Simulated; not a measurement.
# H_i (bond centre, by C) in SiC (F-43m), charge +1

Aim: the structure, spin and electronic states of H_i (bond centre, by C) in SiC (F-43m) with charge +1. The model is a cell of 54 host atoms with 1 H put in.

Main program and level: unnamed code; plane-wave PAW DFT, r2SCAN; relaxation and single points of a defect supercell at fixed charge in a uniform background.

**1. Set-up**

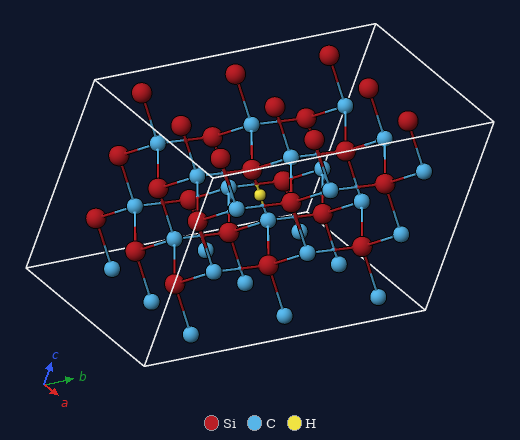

The starting structure, seen slightly off an axis (silicon red, carbon blue, hydrogen yellow).

The cell holds 55 atoms: 27 Si, 27 C and 1 H. Cell: a = 9.242 Å, b = 9.242 Å, c = 9.242 Å, α = 60.0°, β = 60.0°, γ = 60.0°. It derives from SiC (space group F-43m). Nearest the centre at fractional (0.375, 0.375, 0.542): H55 at 0.00 Å, Si29 at 0.94 Å, C28 at 0.94 Å, C30 at 2.37 Å, C24 at 2.37 Å, C12 at 2.37 Å, Si33 at 2.37 Å, Si45 at 2.37 Å. The cell carries charge +1.

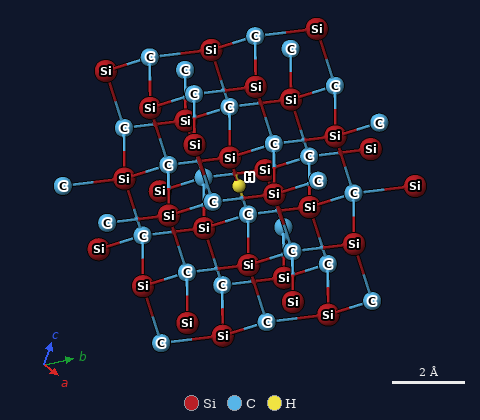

The atoms within 5 Å of the centre.

Known beforehand: the electronic dielectric constant, 7.01, and the static one, 10.34, computed on the host (DFPT, PBEsol, on the LDA cell), and a cell off the functional's own equilibrium shifts the ionic part.

The cell's shortest repeat is 9.2 Å.

**2. Geometry, r2SCAN**

Each atom starts 0.05 Å or so off its site in a random direction: a symmetric start keeps its symmetry, and would miss off-centre moves and Jahn–Teller distortions. Forces are taken on a 2×2×2 shifted mesh. The cell holds 1 electron fewer than the neutral one, with a uniform background that keeps it neutral on the whole.

The input, qp1.relax/input.yaml:

```yaml
crystal:
  lattice:
    - [0.0, 6.53484224, 6.53484224]
    - [6.53484224, 0.0, 6.53484224]
    - [6.53484224, 6.53484224, 0.0]
  atoms:
    - { symbol: Si, position: [0.0, 0.0, 0.0] }
    - { symbol: C, position: [0.08333333, 0.08333333, 0.08333333] }
    - { symbol: Si, position: [0.0, 0.0, 0.33333333] }
    - { symbol: C, position: [0.08333333, 0.08333333, 0.41666667] }
    - { symbol: Si, position: [0.0, 0.0, 0.66666667] }
    - { symbol: C, position: [0.08333333, 0.08333333, 0.75] }
    - { symbol: Si, position: [0.0, 0.33333333, 0.0] }
    - { symbol: C, position: [0.08333333, 0.41666667, 0.08333333] }
    - { symbol: Si, position: [0.0, 0.33333333, 0.33333333] }
    - { symbol: C, position: [0.08333333, 0.41666667, 0.41666667] }
    - { symbol: Si, position: [0.0, 0.33333333, 0.66666667] }
    - { symbol: C, position: [0.08333333, 0.41666667, 0.75] }
    - { symbol: Si, position: [0.0, 0.66666667, 0.0] }
    - { symbol: C, position: [0.08333333, 0.75, 0.08333333] }
    - { symbol: Si, position: [0.0, 0.66666667, 0.33333333] }
    - { symbol: C, position: [0.08333333, 0.75, 0.41666667] }
    - { symbol: Si, position: [0.0, 0.66666667, 0.66666667] }
    - { symbol: C, position: [0.08333333, 0.75, 0.75] }
    - { symbol: Si, position: [0.33333333, 0.0, 0.0] }
    - { symbol: C, position: [0.41666667, 0.08333333, 0.08333333] }
    - { symbol: Si, position: [0.33333333, 0.0, 0.33333333] }
    - { symbol: C, position: [0.41666667, 0.08333333, 0.41666667] }
    - { symbol: Si, position: [0.33333333, 0.0, 0.66666667] }
    - { symbol: C, position: [0.41666667, 0.08333333, 0.75] }
    - { symbol: Si, position: [0.33333333, 0.33333333, 0.0] }
    - { symbol: C, position: [0.41666667, 0.41666667, 0.08333333] }
    - { symbol: Si, position: [0.33333333, 0.33333333, 0.33333333] }
    - { symbol: C, position: [0.41666667, 0.41666667, 0.41666667] }
    - { symbol: Si, position: [0.33333333, 0.33333333, 0.66666667] }
    - { symbol: C, position: [0.41666667, 0.41666667, 0.75] }
    - { symbol: Si, position: [0.33333333, 0.66666667, 0.0] }
    - { symbol: C, position: [0.41666667, 0.75, 0.08333333] }
    - { symbol: Si, position: [0.33333333, 0.66666667, 0.33333333] }
    - { symbol: C, position: [0.41666667, 0.75, 0.41666667] }
    - { symbol: Si, position: [0.33333333, 0.66666667, 0.66666667] }
    - { symbol: C, position: [0.41666667, 0.75, 0.75] }
    - { symbol: Si, position: [0.66666667, 0.0, 0.0] }
    - { symbol: C, position: [0.75, 0.08333333, 0.08333333] }
    - { symbol: Si, position: [0.66666667, 0.0, 0.33333333] }
    - { symbol: C, position: [0.75, 0.08333333, 0.41666667] }
    - { symbol: Si, position: [0.66666667, 0.0, 0.66666667] }
    - { symbol: C, position: [0.75, 0.08333333, 0.75] }
    - { symbol: Si, position: [0.66666667, 0.33333333, 0.0] }
    - { symbol: C, position: [0.75, 0.41666667, 0.08333333] }
    - { symbol: Si, position: [0.66666667, 0.33333333, 0.33333333] }
    - { symbol: C, position: [0.75, 0.41666667, 0.41666667] }
    - { symbol: Si, position: [0.66666667, 0.33333333, 0.66666667] }
    - { symbol: C, position: [0.75, 0.41666667, 0.75] }
    - { symbol: Si, position: [0.66666667, 0.66666667, 0.0] }
    - { symbol: C, position: [0.75, 0.75, 0.08333333] }
    - { symbol: Si, position: [0.66666667, 0.66666667, 0.33333333] }
    - { symbol: C, position: [0.75, 0.75, 0.41666667] }
    - { symbol: Si, position: [0.66666667, 0.66666667, 0.66666667] }
    - { symbol: C, position: [0.75, 0.75, 0.75] }
    - { symbol: H, position: [0.375, 0.375, 0.541667] }
  host:
    repeats: [3, 3, 3]
    atoms:
      - { symbol: Si, position: [0.0, 0.0, 0.0] }
      - { symbol: C, position: [0.25, 0.25, 0.25] }
total_charge: 1
basis:
  ecutwfc: 500
  xc_grid: 2
hamiltonian:
  xc: r2scan
kpoints:
  mp_grid: { grid: [2, 2, 2], shift: [0.5, 0.5, 0.5] }
scf:
  occupations: { method: fixed }
  max_iter: 60
output:
  forces: true
  charged_corrections:
    epsilon: 7.01
    static_epsilon: 10.34
    defect_position: [0.375, 0.375, 0.541667]
relax:
  f_tol: 0.02
  max_steps: 80
  random_displacement: { amplitude: 0.05, seed: 2478 }
checkpoint:
  write: "../qp1.relax.run"
  compress: false
  write_wavefunctions: true
  write_every: 100000
```

Started as:

```console
$ dft run input.yaml --threads 4 --pin off --max-ram 7536MiB --backend cpu --events-out ev --progress --plain --runs-dir out
```

Numbers of over 12 decimals in the logs are rounded to 6 here.

Log:

```text
[... repeated set-up lines and file paths are left out, and long positions are rounded to six places ...]
Engine: dft, aarch64-unknown-linux-gnu
Pseudopotentials: kind: paw
Pseudopotential: Si, paw, valence charge 4, recommended cutoff 500 eV (meta_gga), Si.paw
Pseudopotential: C, paw, valence charge 4, recommended cutoff 500 eV (meta_gga), C.paw
Pseudopotential: H, paw, valence charge 1, recommended cutoff 500 eV (meta_gga), H.paw
Functional definition: r2SCAN
  parameter k0 = 0.174
  parameter k1 = 0.065
  parameter a1 = 4.9479
  exchange = r2scan_x(k0 = k0, k1 = k1, a1 = a1)
  correlation = r2scan_c
Crystal: 55 atoms, lattice volume = 558.130 Å³
Basis set: ecut = 500 eV, 14163 PW (Γ), exchange–correlation on 144×144×144 points (8 copies of the dense FFT grid, shifted against one another)
Bands: 163, of which v1, the nominal top of the filled ones, is band 108 counted from 1 (107 counted from 0)
Symmetry: 1 space group operations
k-points: 4 of 8 (time reversal used)
Non-local potential: Si, projectors of the file, l = 0: 2, l = 1: 2, l = 2: 2
Non-local potential: C, projectors of the file, l = 0: 2, l = 1: 2, l = 2: 1
Non-local potential: H, projectors of the file, l = 0: 2, l = 1: 1
PAW form: soft (Blöchl's): semilocal exchange-correlation on the pseudo side does not see the compensation charge
PAW frozen core: Si, regenerated for the run's functional (the file was generated under x = pbe(κ = 0.804, μ = 0.219515), c = pbe(β = 0.066725))
PAW frozen core: C, regenerated for the run's functional (the file was generated under x = pbe(κ = 0.804, μ = 0.219515), c = pbe(β = 0.066725))
PAW one-centre angular grid: Si, 302 points (default); XC on 160 Gauss nodes
PAW one-centre angular grid: C, 302 points (default); XC on 239 of its mesh's 2573 points in the sphere
PAW one-centre angular grid: H, 302 points (default); XC on 160 Gauss nodes
Initial density: superposition of atomic densities (neutral atoms scaled as one to the charged cell's electrons: chi_scale 0, normalization atom), corrected by the library's trained network
Initial wavefunctions: pseudopotential atomic-orbital guess
Functional: x = r2scan, c = r2scan; τ floored in thin density (d = 2e-4 eV/Å³)
SCF iter   1: F=—  HF=-24081.827021 eV  |F-HF|=—  |Δ(HF+E_count)|=         —  Δρ=1.30e-2  dr2=1.96e0  dr2_τ=5.51e0  ethr=1.77e-3  ⟨swp⟩=5.0  Hψ=2339  notcnv=0  defer=208
preconditioner: auto → Resta (q_TF=auto, 2.329 Å⁻¹)  ε∞=4.2  [insulator: Δε(μ)=2.241 eV  Ē_g=12.923 eV  n_scr=112 (ndim 8)  ℏωp=23.1 eV  f_vac=0.000  ε∞_Penn≈4.2]
SCF iter   2: F=—  HF=-24082.428077 eV  |F-HF|=—  |Δ(HF+E_count)|=   6.01e-1  Δρ=7.22e-3  dr2=3.74e-1  dr2_τ=1.13e-2  ethr=9.05e-4  ⟨swp⟩=2.8  Hψ=1131  notcnv=0  defer=208
SCF iter   3: F=—  HF=-24082.338954 eV  |F-HF|=—  |Δ(HF+E_count)|=   8.91e-2  Δρ=2.02e-3  dr2=1.55e-2  dr2_τ=1.62e-3  ethr=1.73e-4  ⟨swp⟩=3.0  Hψ=908  notcnv=0  defer=212
SCF iter   4: F=—  HF=-24082.338961 eV  |F-HF|=—  |Δ(HF+E_count)|=   7.61e-6  Δρ=4.86e-4  dr2=1.11e-3  dr2_τ=1.71e-4  ethr=7.18e-6  ⟨swp⟩=2.8  Hψ=902  notcnv=0  defer=212
SCF iter   5: F=—  HF=-24082.338804 eV  |F-HF|=—  |Δ(HF+E_count)|=   1.57e-4  Δρ=1.14e-4  dr2=5.81e-5  dr2_τ=7.79e-6  ethr=5.12e-7  ⟨swp⟩=2.0  Hψ=1043  notcnv=0  defer=212
SCF iter   6: F=-24082.338835 eV  HF=-24082.338835 eV  |F-HF|=8.55e-7  |Δ(HF+E_count)|=   3.05e-5  Δρ=2.57e-5  dr2=2.80e-6  dr2_τ=2.32e-7  ethr=4.63e-9  ⟨swp⟩=4.0  Hψ=1964  notcnv=0
SCF 1 converged in 6 iterations: F = -24082.338835 eV  dr2 = 2.80e-6
  greatest PAW one-centre occupation: 0.685 electrons in one spin orbital (limit 2), on the C atom at site 27 (counted from 0), in its partial waves of l = 0
relax step   1: F+E_penalty+E_count = -24082.33883548 eV  Δ(F+E_penalty+E_count) = +0.000e0 eV  max|allowed force component| = 1.658e1 eV/Å  Δτ_max = 0.0000 Å  (6 SCF iters, dr2 threshold 1.00e-5 eV, accepted)
[... the SCF cycles and remarks between the steps are left out from here to the last step ...]
relax step   2: F+E_penalty+E_count = -24087.24269566 eV  Δ(F+E_penalty+E_count) = -4.904e0 eV  max|allowed force component| = 8.112e0 eV/Å  Δτ_max = 0.1115 Å  (5 SCF iters, dr2 threshold 1.00e-4 eV, accepted)
relax step   3: F+E_penalty+E_count = -24089.71622382 eV  Δ(F+E_penalty+E_count) = -2.474e0 eV  max|allowed force component| = 3.399e0 eV/Å  Δτ_max = 0.1925 Å  (5 SCF iters, dr2 threshold 1.00e-4 eV, accepted)
relax step   4: F+E_penalty+E_count = -24090.19790196 eV  Δ(F+E_penalty+E_count) = -4.817e-1 eV  max|allowed force component| = 5.219e-1 eV/Å  Δτ_max = 0.2000 Å  (5 SCF iters, dr2 threshold 1.00e-4 eV, accepted)
relax step   5: F+E_penalty+E_count = -24090.31027899 eV  Δ(F+E_penalty+E_count) = -1.124e-1 eV  max|allowed force component| = 3.749e-1 eV/Å  Δτ_max = 0.2000 Å  (5 SCF iters, dr2 threshold 1.70e-5 eV, accepted)
relax step   6: F+E_penalty+E_count = -24090.37622275 eV  Δ(F+E_penalty+E_count) = -6.594e-2 eV  max|allowed force component| = 4.218e-1 eV/Å  Δτ_max = 0.1814 Å  (5 SCF iters, dr2 threshold 8.78e-6 eV, accepted)
relax step   7: F+E_penalty+E_count = -24090.45693125 eV  Δ(F+E_penalty+E_count) = -8.071e-2 eV  max|allowed force component| = 4.157e-1 eV/Å  Δτ_max = 0.2000 Å  (5 SCF iters, dr2 threshold 9.18e-5 eV, accepted)
relax step   8: F+E_penalty+E_count = -24090.49043421 eV  Δ(F+E_penalty+E_count) = -3.350e-2 eV  max|allowed force component| = 7.580e-1 eV/Å  Δτ_max = 0.1664 Å  (5 SCF iters, dr2 threshold 1.00e-4 eV, accepted)
relax step   9: F+E_penalty+E_count = -24090.52277153 eV  Δ(F+E_penalty+E_count) = -3.234e-2 eV  max|allowed force component| = 3.633e-1 eV/Å  Δτ_max = 0.2000 Å  (5 SCF iters, dr2 threshold 1.00e-4 eV, accepted)
relax step  10: F+E_penalty+E_count = -24090.52677934 eV  Δ(F+E_penalty+E_count) = -4.008e-3 eV  max|allowed force component| = 1.837e-1 eV/Å  Δτ_max = 0.0911 Å  (4 SCF iters, dr2 threshold 3.03e-5 eV, accepted)
relax step  11: F+E_penalty+E_count = -24090.52931014 eV  Δ(F+E_penalty+E_count) = -2.531e-3 eV  max|allowed force component| = 1.495e-2 eV/Å  Δτ_max = 0.0597 Å  (4 SCF iters, dr2 threshold 7.75e-6 eV, accepted)
iter 1 solved again at ethr=1.24e-9 eV; its pass at ethr=3.10e-3 eV (dr2=2.68e-6 eV) is discarded
SCF iter   1: F=—  HF=-24090.529310 eV  |F-HF|=—  |Δ(HF+E_count)|=         —  Δρ=2.63e-5  dr2=2.68e-6  dr2_τ=3.27e-7  ethr=1.24e-9  ⟨swp⟩=1.0  Hψ=1536  notcnv=0  defer=195
SCF iter   2: F=—  HF=-24090.529310 eV  |F-HF|=—  |Δ(HF+E_count)|=   5.75e-7  Δρ=1.50e-5  dr2=7.90e-7  dr2_τ=2.38e-8  ethr=1.24e-9  ⟨swp⟩=2.8  Hψ=878  notcnv=0  defer=195
SCF iter   3: F=-24090.529311 eV  HF=-24090.529311 eV  |F-HF|=1.69e-8  |Δ(HF+E_count)|=   4.95e-7  Δρ=3.37e-6  dr2=5.15e-8  dr2_τ=8.86e-9  ethr=4.63e-11  ⟨swp⟩=3.0  Hψ=2181  notcnv=0
SCF 12 converged in 3 iterations: F = -24090.529311 eV  dr2 = 5.15e-8
relax step  12: F+E_penalty+E_count = -24090.52931071 eV  Δ(F+E_penalty+E_count) = -5.716e-7 eV  max|allowed force component| = 1.529e-2 eV/Å  Δτ_max = 0.0000 Å  (3 SCF iters, accepted)
NSCF: frozen V_eff on 4 k-points
the band table was solved once a step of the walk had ended and its energy, with any forces and stress, was formed, with the checks that follow a solve (3606 applications of the Hamiltonian). They found nothing against the state; [...]
iter 1 solved again at ethr=2.39e-11 eV; its pass at ethr=3.10e-3 eV (dr2=5.16e-8 eV) is discarded
SCF iter   1: F=—  HF=-24090.529311 eV  |F-HF|=—  |Δ(HF+E_count)|=         —  Δρ=3.37e-6  dr2=5.15e-8  dr2_τ=8.85e-9  ethr=2.39e-11  ⟨swp⟩=1.0  Hψ=1820  notcnv=0
SCF iter   2: F=-24090.529311 eV  HF=-24090.529311 eV  |F-HF|=1.11e-8  |Δ(HF+E_count)|=   1.52e-8  Δρ=1.95e-6  dr2=1.62e-8  dr2_τ=4.68e-10  ethr=2.39e-11  ⟨swp⟩=3.0  Hψ=1532  notcnv=0
SCF 13 converged in 2 iterations: F = -24090.529311 eV  dr2 = 1.62e-8
NSCF: frozen V_eff on 4 k-points
the band table was solved once a step of the walk had ended and its energy, with any forces and stress, was formed, with the checks that follow a solve (2347 applications of the Hamiltonian). They found nothing against the state; [...]
SCF converged after 2 iterations
Free energy (F): -24090.529311 eV
Harris-Foulkes:  -24090.529311 eV  (|F-HF|=1.11e-8)
Internal energy: -24090.529311 eV  (E = F + TS)
E sigma→0 (E₀):  -24090.529311 eV
Fermi energy:    9.296772 eV
--- Per-component energies (eV) ---
  E_band       = 686.022449
  E_kinetic    = 3674.914138
  E_local      = -2805.149670  (includes V_loc(G=0)·N_el)
  E_nonlocal   = 1358.028210
  E_hartree    = 878.908927
  E_xc         = -2736.456174
  E_vxc        = -3203.150023  (∫ρ·V_xc dr)
  E_paw        = -16747.704744  (= ΣΔE_a)
  E_vpaw       = -246.872120  (= ΣTr[D̂ρ^β])
  E_aug_tail   = -0.000210  (compensation charges beyond the density's cutoff)
  E_vtau       = 150.434241  (kinetic-family band-sum trace: ∫τ·v_τ [+ j·A + Jᵃ·Aᵃ] dr)
  E_ewald      = -7710.337206
  E_core_change = -2.732581  (= ΣΔE_core)
  E_smearing   = -0.000000  (= −TS)
  E_closure    = 0.000000  (closes the sum)
  E_deformation_potential = 18.146029  (in the stress; not in F)
  Σ components = -24090.529311   (vs F -24090.529311, Δ=0.00e0)
--- Forces (eV/Å), atoms counted from 1 ---
  atom   1  Si    -0.00111038    -0.00234685     0.00043623
  atom   2  C      0.00353146     0.00119363    -0.00157586
  [... 9 atoms left out ...]
  atom  12  C      0.00030493     0.00312622     0.00310262
  [... 11 atoms left out ...]
  atom  24  C      0.00615002     0.00657634    -0.00341558
  [... 2 atoms left out ...]
  atom  27  Si     0.00111432     0.00439857    -0.01169418
  atom  28  C      0.00098865    -0.00009837     0.00832140
  atom  29  Si    -0.00842666    -0.00225799    -0.00848583
  atom  30  C      0.00110114     0.00423959     0.00486285
  [... 2 atoms left out ...]
  atom  33  Si     0.00086033     0.00209667    -0.00140414
  [... 11 atoms left out ...]
  atom  45  Si     0.00278944     0.00192731    -0.00989851
  [... 1 atom left out ...]
  atom  47  Si    -0.00041215    -0.00647710    -0.00629895
  [... 7 atoms left out ...]
  atom  55  H      0.00269891    -0.01556050     0.01170830
  max |Σ_I F_I| component: 1.42e-2 eV/Å
--- Charged-cell corrections in eV (Makov–Payne, q = +1.000 e, ε = 10.340) ---
  F (periodic)     = -24090.529311  (uncorrected; the corrections below are reported, never added to it)
  E_corr1          = +0.244266  (monopole, q²α_M/2εL)
  F Makov-Payne    = -24090.285045  (F + E_corr1; no measured alignment; for a localised charge, not one spread in a band: unchecked)
  no potential alignment in this run, which stands beside a crystal: run the host's input off dft write-host-input, and read the two finished runs by dft place-levels (neither reads a slab, a wire or a sheet, whose cell leaves a vacuum)
--- Band table (eV) ---
  k-point 0: bands = ["-6.8733", "-5.9104", "-5.3238", "-4.8750", [... 155 left out ...] "17.9052", "18.3289", "18.4048", "18.4127"]
  k-point 1: bands = ["-6.6439", "-6.0543", "-5.6881", "-5.3238", [... 155 left out ...] "18.0078", "18.0432", "18.0572", "18.2183"]
  [... further k-points left out ...]
--- Relaxed structure (12 steps of the walk, 12 accepted, 0 SCFs on fresh bases) ---
  F+E_penalty+E_count = -24090.52931071 eV   max|allowed force component| = 1.529e-2 eV/Å
  atoms:
    - { symbol: Si, position: [-0.001840, 0.002596, 0.000556] }
    - { symbol: C, position: [0.081841, 0.085110, 0.084449] }
    [... 9 atoms left out ...]
    - { symbol: C, position: [0.080447, 0.420422, 0.751204] }
    [... 11 atoms left out ...]
    - { symbol: C, position: [0.414158, 0.086975, 0.751667] }
    [... 2 atoms left out ...]
    - { symbol: Si, position: [0.326259, 0.336500, 0.324082] }
    - { symbol: C, position: [0.420552, 0.411819, 0.417260] }
    - { symbol: Si, position: [0.324931, 0.336605, 0.683866] }
    - { symbol: C, position: [0.416135, 0.420748, 0.751815] }
    [... 2 atoms left out ...]
    - { symbol: Si, position: [0.328270, 0.671533, 0.335021] }
    [... 11 atoms left out ...]
    - { symbol: Si, position: [0.675979, 0.335130, 0.328524] }
    [... 1 atom left out ...]
    - { symbol: Si, position: [0.666772, 0.335507, 0.667230] }
    [... 7 atoms left out ...]
    - { symbol: H, position: [0.436151, 0.268882, 0.486475] }
```

Elapsed: 4.2 min, on 4 threads of Arm Neoverse V1, shared host; peak memory 2.8 GiB.

Relaxation path:

| step | energy less that of the first step (eV) | largest force component (eV/Å) |
| --- | --- | --- |
| 1 | 0.0000 | 16.5812 |
| 2 | -4.9039 | 8.1123 |
| 3 | -7.3774 | 3.3992 |
| 4 | -7.8591 | 0.5219 |
| 5 | -7.9714 | 0.3749 |
| 6 | -8.0374 | 0.4218 |
| 7 | -8.1181 | 0.4157 |
| 8 | -8.1516 | 0.7580 |
| 9 | -8.1839 | 0.3633 |
| 10 | -8.1879 | 0.1837 |
| 11 | -8.1905 | 0.0150 |
| 12 | -8.1905 | 0.0153 |

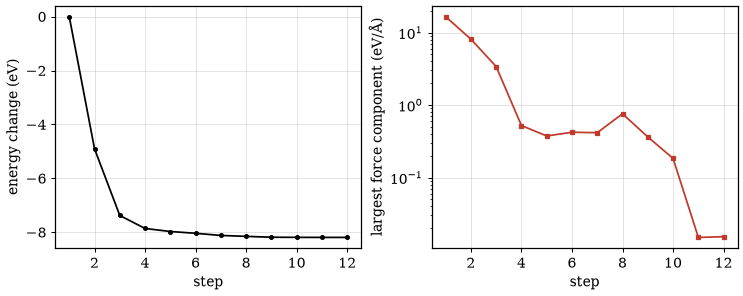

Energy and largest force along the relaxation.

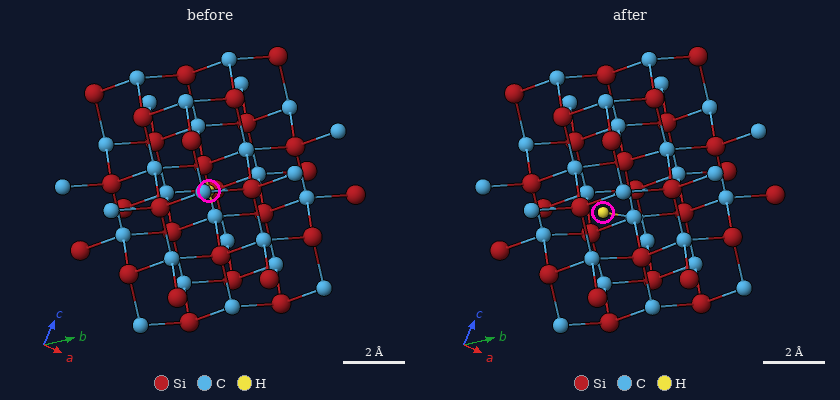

Before and after: the atoms that start within 5 Å of the centre. H55, which moves most, is ringed if it is among them.

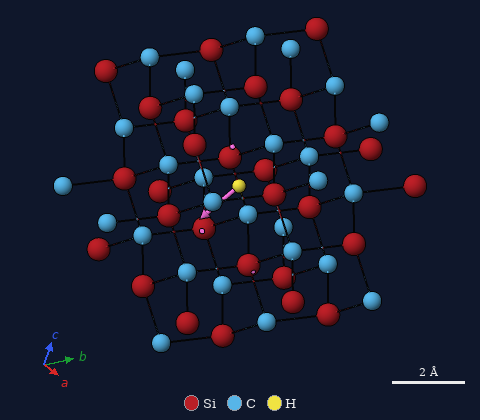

Displacements in the relaxation from the typed sites near the centre, exaggerated, the mean shift taken out; the longest in the cell stands for 1.10 Å.

The atoms that moved most (Å, from the sites as typed, ahead of the random displacement, the mean shift of all atoms taken out):

| atom | dx | dy | dz | length |
| --- | --- | --- | --- | --- |
| H55 | -1.056 | 0.044 | -0.294 | 1.097 |
| Si29 | 0.132 | 0.063 | -0.034 | 0.150 |
| Si27 | -0.041 | -0.102 | -0.026 | 0.113 |
| Si45 | -0.021 | 0.034 | 0.072 | 0.083 |
| C28 | -0.029 | 0.034 | -0.007 | 0.046 |
| C30 | 0.037 | 0.013 | 0.023 | 0.045 |
| Si33 | 0.041 | -0.017 | -0.002 | 0.045 |
| Si17 | 0.036 | -0.003 | 0.004 | 0.037 |

The largest force component ends at 0.0153 eV/Å, within the tolerance of 0.02 eV/Å. The energy fell by 8.19 eV, counted from the randomly displaced start.

Neighbours of H55 at the end:

| atom | distance (Å) |
| --- | --- |
| C28 | 1.110 |
| Si29 | 1.844 |
| Si27 | 1.904 |
| C24 | 2.144 |
| Si45 | 2.155 |
| C22 | 2.202 |
| C40 | 2.441 |
| Si23 | 2.543 |

(Part 1 of 2 ends here.)

[Logs are printed without paths, hosts, clocks, repeated set-up lines and the standing remarks that a program may print on its own settings, such as how far it seeks lower states.]

[Hosts, paths, dates, database ids (printed as entryN), source tags and the programs' standing remarks are cut or masked in the printed files.]

[A defect's name tells the site on which it was built; relaxed atoms can leave that site.]

[For some hosts the program warned that the k-mesh of the response run may be too coarse for force constants and the static dielectric constant; such warnings are not shown here.]
